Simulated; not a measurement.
# Cost against accuracy in the optics of CdI2, part 2 of 2

How far do the settings move the optical read-outs of CdI2? The cell comes from an older database entry, whose edges can differ from later determinations, mostly by under a per cent.

DFT, PBEsol, plane-wave PAW, default files, scalar-relativistic, independent-particle optical response without local fields.

So far. Step 6 (Scissors of 1.6 eV): ε∞ goes from 6.21 to 5.05, the least direct gap goes from 2.51 to 4.11 eV, the onset goes from 2.58 to 4.15 eV and the main peak goes from 5.16 to 6.76 eV, at about the same cost.

### 7. Scissors of 2 eV

The input, input.yaml:

```yaml
crystal:
  lattice:
    - [4.244, 0.0, 0.0]
    - [-2.122, 3.6754118137, 0.0]
    - [0.0, 0.0, 6.859]
  atoms:
    - { symbol: I, position: [0.6666666667, 0.3333333333, 0.7508] }
    - { symbol: I, position: [0.3333333333, 0.6666666667, 0.2492] }
    - { symbol: Cd, position: [0.0, 0.0, 0.0] }
kpoints:
  mp_grid: { grid: [7, 7, 4] }
scf:
  occupations: { method: fixed }
hamiltonian:
  xc: pbesol
  pseudopotentials: { kind: paw }
output:
  optics:
    e_range: [0, 14]
    de: 0.05
    sigma: 0.1
    scissors: 2.0
    nscf_kmesh: { grid: [6, 6, 4] }
    bands: { spectra_wanted_up_to: 14 }
```

On the command line:

```console
dft run input.yaml --threads 4 --pin off --max-ram 8192MiB --backend cpu --events-out ev --progress --plain --runs-dir out
```

Numbers of over 12 decimals in the logs are rounded to 6 here.

The log of the run:

```text
[...]
Crystal: 3 atoms, lattice volume = 106.990 Å³
Basis set: ecut = 420 eV, 2081 PW (Γ)
Bands: 33, of which v1, the nominal top of the filled ones, is band 27 counted from 1 (26 counted from 0)
[...]
k-points: 28 of 196
[...]
SCF 1 converged in 10 iterations: F = -23050.323995 eV  dr2 = 1.65e-12
[...]
SCF converged after 10 iterations
Free energy (F): -23050.323995 eV
[...]
Fermi energy:    6.125663 eV
[...]
(head of the table of spectra)
# eps_inf(xx yy zz) = 4.889181 4.889181 4.759932
# eps_inf_bands = all
# eps_inf_summed_bands(xx yy zz) = 4.757379 4.757379 4.627348
# eps_inf_completed(xx yy zz) = 4.889181 4.889181 4.759932
# k_sum = mesh_cells
# eps2_relative_error = 0.0011
# eps_inf_relative_error = 0.0038
# f_sum_n_eff(xx yy zz) = 22.048219 22.048219 21.987437 of n_electrons = 54.000000
# f_sum_n_eff_momentum_only(xx yy zz) = 15.126090 15.126090 15.048116
# n_bands = 53
# n_bands_set_by = photon_energy
# valid_up_to_ev = 20.802426
# evaluated_top_ev = 125.600000
# all_electron_strengths = true
# band_completion = completed
# lanczos_steps = 8
# wanted_up_to_ev = 14.000000
# change_inside_cells = 0.0005 (estimated)
```

Wall time 72 s (4 threads of Intel Xeon at 2.50GHz (Skylake/Cascade Lake), shared host); peak memory 0.98 GiB.

Read-outs, printed or worked out from the files:

| Item | Value |
| --- | --- |
| electronic dielectric constant ε∞, mean over x, y and z (by symmetry where fewer were run) | 4.846 |
| absorption onset, first axis (α over 10⁴ cm⁻¹, or the direct gap if that lies higher) | 4.547 eV |
| main peak of Im epsilon, first axis | 7.159 eV |
| least direct gap on the mesh | 4.514 eV |
| bands summed | 53 |
| spectra valid up to | 20.80 eV |
| electrons in the f-sum | 22.05 |

The Im ε, E ∥ x or y has structure finer than the step of the table below, so its rows give means over 1 eV, whole bins alone (the curve runs from 0 to 14 eV). Peaks (eV: height): base run 3.9: 10.4, 5.2: 10.8, 6.4: 7.44, 8.0: 6.40; scissors of 2 eV 5.9: 10.4, 7.2: 10.8, 8.4: 7.44, 9.9: 6.40.

The runs together, line E ∥ x or y. Im ε, E ∥ x or y against photon energy; means over each step:

```
photon energy (eV)  base run  scissors of 2 eV
                 1         0                 0
                 2   0.00183                 0
                 3      2.07                 0
                 4      8.24           0.00183
                 5      8.05              2.07
                 6      7.20              8.24
                 7      5.56              8.05
                 8      5.02              7.20
                 9      2.89              5.56
                10      2.07              5.02
                11      1.37              2.89
                12      1.10              2.07
                13      1.03              1.37
```

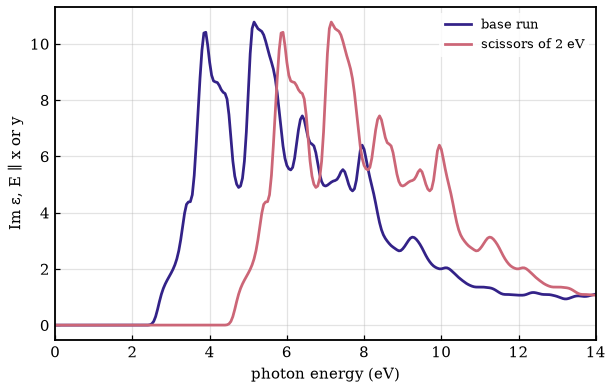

Im ε, E ∥ x or y against photon energy.

ε∞ goes from 6.21 to 4.85, the least direct gap goes from 2.51 to 4.51 eV, the onset goes from 2.58 to 4.55 eV and the main peak goes from 5.16 to 7.16 eV, at about the same cost.

### 8. Runs side by side

Times are for 4 threads of Intel Xeon at 2.50GHz (Skylake/Cascade Lake), shared host. Results by setting:

| no. | run | least direct gap on the mesh (eV) | absorption onset, first axis (α over 10⁴ cm⁻¹, or the direct gap if that lies higher) (eV) | electronic dielectric constant ε∞, mean over x, y and z (by symmetry where fewer were run) | main peak of Im epsilon, first axis (eV) | time | memory (GiB) |
| --- | --- | --- | --- | --- | --- | --- | --- |
| 1 | spectrum | 2.514 | 2.579 | 6.215 | 5.158 | 85 s | 1.1 |
| 2 | scissors of 0.4 eV | 2.914 | 2.970 | 5.857 | 5.558 | 81 s | 1.00 |
| 3 | scissors of 0.8 eV | 3.314 | 3.363 | 5.551 | 5.958 | 80 s | 1.0 |
| 4 | scissors of 1.2 eV | 3.714 | 3.757 | 5.286 | 6.358 | 74 s | 0.97 |
| 5 | scissors of 1.6 eV | 4.114 | 4.152 | 5.053 | 6.759 | 73 s | 1.00 |
| 6 | scissors of 2 eV | 4.514 | 4.547 | 4.846 | 7.159 | 72 s | 0.98 |

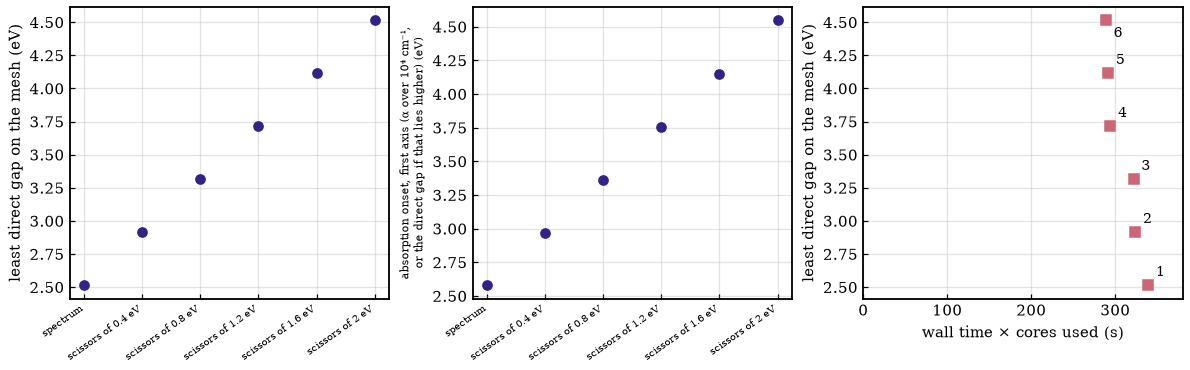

The series as plots; the last panel sets the first result against cost, with the runs numbered as in the table.

### 9. Outcome

| Item | Value |
| --- | --- |
| electronic dielectric constant ε∞, mean over x, y and z (by symmetry where fewer were run) (independent particles) | 6.21 |
| absorption onset, first axis (α over 10⁴ cm⁻¹, or the direct gap if that lies higher) | 2.58 eV |
| main peak of Im epsilon, first axis | 5.16 eV |
| photocurrent from vertical transitions in a film 500 nm thick on a perfect mirror (two passes), AM1.5G, no front reflection, all carriers collected | 5.40 mA/cm² |

In words: ε∞ moves most in “scissors of 2 eV” (-22 %), “scissors of 1.6 eV” (-19 %) and “scissors of 1.2 eV” (-15 %). The absorption coefficient passes 10⁴ cm⁻¹ at 2.58 eV, inside the visible range. Across the runs of step 8 the least direct gap on the mesh runs from 2.51 eV (spectrum) to 4.51 eV (scissors of 2 eV). Excitons and phonon-assisted transitions are missing, and so are local fields; PBEsol gaps are as a rule too small, which pulls the onset down and ε∞ up. In the base run ε includes the program's bounded estimate of what the bands above those summed add. Spin-orbit coupling is left out although heavy atoms are present.

[Logs are printed without paths, hosts, clocks, repeated set-up lines and the standing remarks that a program may print on its own settings, such as how far it seeks lower states.]

[Hosts, paths, dates, database ids (printed as entryN), source tags and the programs' standing remarks are cut or masked in the printed files.]
